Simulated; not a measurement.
# Ti3Sn (Cmcm): relaxation of the ions, by script

Where do the atoms of Ti3Sn (Cmcm) settle in the given cell? Wanted for Ti3Sn (Cmcm): a relaxation of the ions.

All numbers are computed with an electronic-structure code through its Python package. Level of theory: DFT r2SCAN, plane waves, PAW.

## 1. Starting point

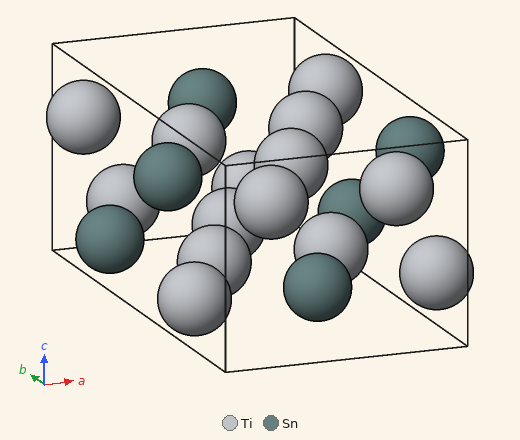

The structure that the script starts from, seen slightly off an axis (titanium light grey, tin teal). The cell is the conventional one. Atoms on cell faces are repeated.

The script holds or builds the structure itself.

## 2. The code

relax.py reads:

```python
import dft
from ase import Atoms
import numpy as np

atoms = Atoms(
    ['Ti', 'Ti', 'Ti', 'Ti', 'Ti', 'Ti', 'Sn', 'Sn'],
    scaled_positions=[
        [0.17906755, 0.82093245, 0.75],
        [0.82093245, 0.17906755, 0.25],
        [0.16798949, 0.31440417, 0.75],
        [0.31440417, 0.16798949, 0.25],
        [0.83201051, 0.68559583, 0.25],
        [0.68559583, 0.83201051, 0.75],
        [0.66730007, 0.33269993, 0.75],
        [0.33269993, 0.66730007, 0.25],
    ],
    cell=[
        [2.86637827, -5.24854972, 0.0],
        [2.86637827, 5.24854972, 0.0],
        [0.0, 0.0, 4.74143888],
    ],
    pbc=True,
)
atoms.rattle(stdev=0.025, seed=21)
ti3sn = dft.Crystal.from_ase(atoms)

job = (
    ti3sn.calculation()
    .occupations(dft.OccupationsMethod.FERMI_DIRAC, width=0.05)
    .pseudopotentials('paw')
    .kpoints(4, 4, 4)
    .functional(dft.Functional.R2SCAN)
    .relax(force_tolerance=0.01)
)
steps = []


def collect(event):
    if event['event'] == 'relax_step':
        steps.append(event['data'])


res = job.session().plan().execute(on_event=collect)
summary = res.report
for s in steps:
    flag = '' if s['accepted'] else '  (rejected)'
    print('step %2d  E = %.5f eV  largest force component = %.4f eV/A%s' % (s['step'], s['lagrangian_ev'], s['allowed_force_max_ev_ang'], flag))

first, last = steps[0], steps[-1]
symbols = [site.symbol for site in res.lattice.sites]
print(f'energy gained {first["lagrangian_ev"] - last["lagrangian_ev"]:.4f} eV in {len(steps) - 1} steps')

print('relaxed fractional positions')
for site in res.lattice.sites:
    print(f'  {site.symbol:2s}', ' '.join(f'{v % 1:8.5f}' for v in np.round(site.position_frac, 5)))

print('atom   start x y z (A)              end x y z (A)')
for symbol, a, b in zip(symbols, first['positions_ang'], last['positions_ang']):
    print(f'{symbol:3s}', ' '.join(f'{v:8.4f}' for v in a), '  ', ' '.join(f'{v:8.4f}' for v in b))

print('%-22s %14.5f eV' % ('F = E - TS', summary['free_energy_ev']))
print('%-22s %14.5f eV' % ('E', summary['internal_energy_ev']))
print('%-22s %14.5f eV' % ('Harris-Foulkes', summary['harris_foulkes_ev']))
print('%-22s %14.5f eV' % ('Fermi level', summary['fermi_energy_ev']))
```

## 3. Launch

Run with:

```console
> python relax.py
```

Log:

```text
DeckWarning: basis.ecutwfc = 500 eV, auto-derived from the records' recommended cutoffs: set by Ti (their level for a meta-GGA)
step  1  E = -27106.17473 eV  largest force component = 0.6729 eV/A
step  2  E = -27105.97709 eV  largest force component = 1.4579 eV/A  (rejected)
step  3  E = -27106.23461 eV  largest force component = 0.0459 eV/A
step  4  E = -27106.23491 eV  largest force component = 0.0326 eV/A
step  5  E = -27106.23528 eV  largest force component = 0.0017 eV/A
energy gained 0.0605 eV in 4 steps
relaxed fractional positions
  Ti  0.17766  0.81950  0.74983
  Ti  0.82015  0.17696  0.24982
  Ti  0.16725  0.31351  0.74983
  Ti  0.31420  0.16657  0.24984
  Ti  0.83056  0.68295  0.24983
  Ti  0.68360  0.82988  0.74982
  Sn  0.66626  0.33089  0.74982
  Sn  0.33155  0.66557  0.24982
atom   start x y z (A)              end x y z (A)
Ti    2.8651   3.3661   3.5821      2.8582   3.3687   3.5553
Ti    2.8350  -3.3502   1.1426      2.8581  -3.3758   1.1845
Ti    1.3776   0.7626   3.5843      1.3780   0.7677   3.5553
Ti    1.3824  -0.7838   1.2197      1.3781  -0.7748   1.1846
Ti    4.3903  -0.7857   1.2027      4.3383  -0.7747   1.1845
Ti    4.3388   0.7725   3.5625      4.3382   0.7677   3.5552
Sn    2.8345  -1.7546   3.5295      2.8582  -1.7602   3.5552
Sn    2.8416   1.7447   1.1358      2.8581   1.7531   1.1845
F = E - TS               -27106.23528 eV
E                        -27106.19472 eV
Harris-Foulkes           -27106.23528 eV
Fermi level                  14.17660 eV
```

(Warnings from the package without file and line.)

Run time: 5.1 min. Hardware: 1 thread of Arm Neoverse V2, shared host; peak memory 0.87 GiB.

## 4. What the engine kept of the run

The report of the run holds:

| item | value |
| --- | --- |
| SCF cycles in all | 47 |
| k-points solved | 36 |
| plane waves | 3633 |
| bands | 60 |
| valence electrons | 100 |
| free energy (eV) | -27106.23528 |
| Fermi level (eV) | 14.177 |
| lowest empty less highest filled level on the mesh, by band count (eV) | -0.298 |

## 5. The relaxation, step by step

Relaxation path:

```csv
step,energy from step 1 (eV/cell),largest force component (eV/Å)
1,0.0000,0.6729
2,0.1976,1.4579
3,-0.0599,0.0459
4,-0.0602,0.0326
5,-0.0606,0.0017
```

Step 1 is the start. Step 2 was tried and not accepted.

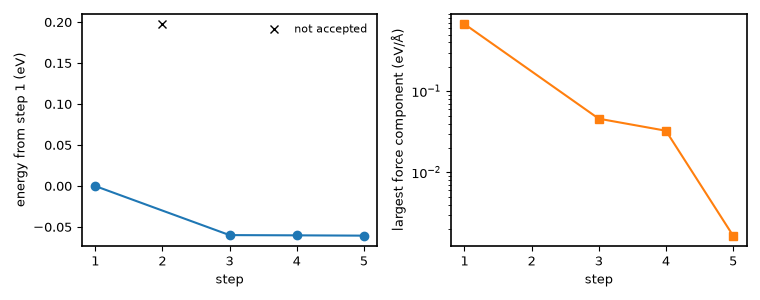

Energy and largest force along the relaxation.

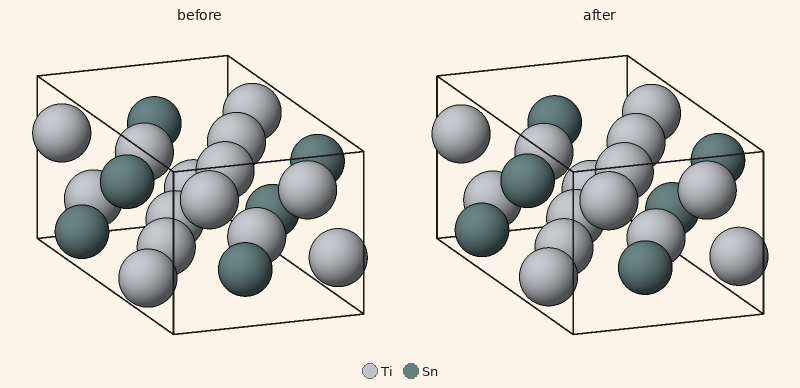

The structure before (left) and after (right) the relaxation, drawn at the same scale. The change is too small to see at this scale.

## 6. The same input on the command line

Run from a file, the same calculation prints its log.

input.yaml reads:

```yaml
crystal:
  lattice:
    - [2.86637827, -5.24854972, 0.0]
    - [2.86637827, 5.24854972, 0.0]
    - [0.0, 0.0, 4.74143888]
  atoms:
    - { symbol: Ti, position: [0.1791057645622, 0.8204410132476, 0.7554930413818] }
    - { symbol: Ti, position: [0.8136767078193, 0.175362253758, 0.2409781935187] }
    - { symbol: Ti, position: [0.1676503926275, 0.3129477578276, 0.755948321134] }
    - { symbol: Ti, position: [0.3158095135498, 0.1664740253284, 0.2572429938175] }
    - { symbol: Ti, position: [0.8406773642339, 0.6909797379535, 0.2536482791836] }
    - { symbol: Ti, position: [0.6832550044599, 0.8304429574375, 0.7513562820308] }
    - { symbol: Sn, position: [0.6615854960269, 0.327290223268, 0.7444011899915] }
    - { symbol: Sn, position: [0.3294755079181, 0.6618954112317, 0.2395380829293] }
kpoints:
  mp_grid: { grid: [4, 4, 4] }
hamiltonian:
  xc: r2scan
  pseudopotentials: { kind: paw }
scf:
  occupations: { method: fermi_dirac, width: 0.05 }
relax:
  f_tol: 0.01
```

Run with:

```console
> dft run input.yaml --threads 1 --pin off --max-ram 3072MiB --backend cpu --events-out ev --progress --plain --runs-dir out
```

Log, cut to the lines that bear on the results:

```text
Warning: RAYON_NUM_THREADS=1 ignored (pool sized by the plan → 1); use --threads N
[...]
Pseudopotentials: kind: paw
Pseudopotential: Ti, paw, valence charge 12, recommended cutoff 500 eV (meta_gga), Ti.paw
Pseudopotential: Sn, paw, valence charge 14, recommended cutoff 500 eV (meta_gga), Sn.paw
Functional definition: r2SCAN
[...]
Crystal: 8 atoms, lattice volume = 142.664 Å³
Basis set: ecut = 500 eV, 3633 PW (Γ), exchange–correlation on 180×180×144 points (64 copies of the dense FFT grid, shifted against one another)
Bands: 60, of which v1, the nominal top of the filled ones, is band 50 counted from 1 (49 counted from 0)
Symmetry: 1 space group operations
Space group: P1 (ITA 1), of the structure as read, at distance tolerance 5.2e-5 Å
k-points: 36 of 64 (time reversal used)
[...]
  atom   6  Ti     0.00166889    -0.00043154     0.00002546
  atom   7  Sn     0.00022628     0.00074143     0.00008792
  atom   8  Sn     0.00000172    -0.00076154     0.00034218
[...]
--- Relaxed structure (5 steps of the walk, 4 accepted, 0 SCFs on fresh bases) ---
  F+E_penalty+E_count = -27106.23527954 eV   max|allowed force component| = 1.661e-3 eV/Å
  atoms:
    - { symbol: Ti, position: [0.17766101405643486, 0.8194976070973836, 0.7498281825700455] }
    - { symbol: Ti, position: [0.8201499664516418, 0.17696376237325462, 0.2498183809033694] }
    - { symbol: Ti, position: [0.16725020297639762, 0.3135127098995131, 0.749828302355282] }
    - { symbol: Ti, position: [0.3142035180359493, 0.16657379842509323, 0.24983844090391846] }
    - { symbol: Ti, position: [0.8305606519761877, 0.6829498818863955, 0.2498278775115424] }
    - { symbol: Ti, position: [0.6836041440531289, 0.829880015134653, 0.7498217419730917] }
    - { symbol: Sn, position: [0.6662561912042869, 0.3308878719463919, 0.7498243518964629] }
    - { symbol: Sn, position: [0.331550062443573, 0.6655677332896146, 0.24981910587348785] }
```

Run time: 4.6 min. Hardware: 1 thread of Arm Neoverse V2, shared host; peak memory 0.77 GiB.

Script and command line differ by 0.000 meV in the energy.

## 7. What came out

| quantity | value |
| --- | --- |
| free energy | -27106.2353 eV (-3388.2794 eV/atom) |
| moves of the relaxation | 3 |
| energy gained | 7.6 meV/atom |
| last largest force component | 0.0017 eV/Å |

What this shows: The relaxation took 3 moves; the largest shift is 0.056 Å. The script had first distorted the structure, so the gain undoes that, in part or whole. Within 0.02 Å the atoms end in space group Cmcm, from P1 at the start. The run is spin-unpolarised. The mesh is modest for a metal, so energies can be off by several to tens of meV an atom and pressures by half a GPa or more; differences at equal mesh fare better. Only differences from the Fermi energy are physical; the zero of the scale is a convention. Energies along a relaxation are free energies. A last row that repeats the one before re-solves the same geometry more tightly. This cell is a computed structure, which may not be the phase found in nature.
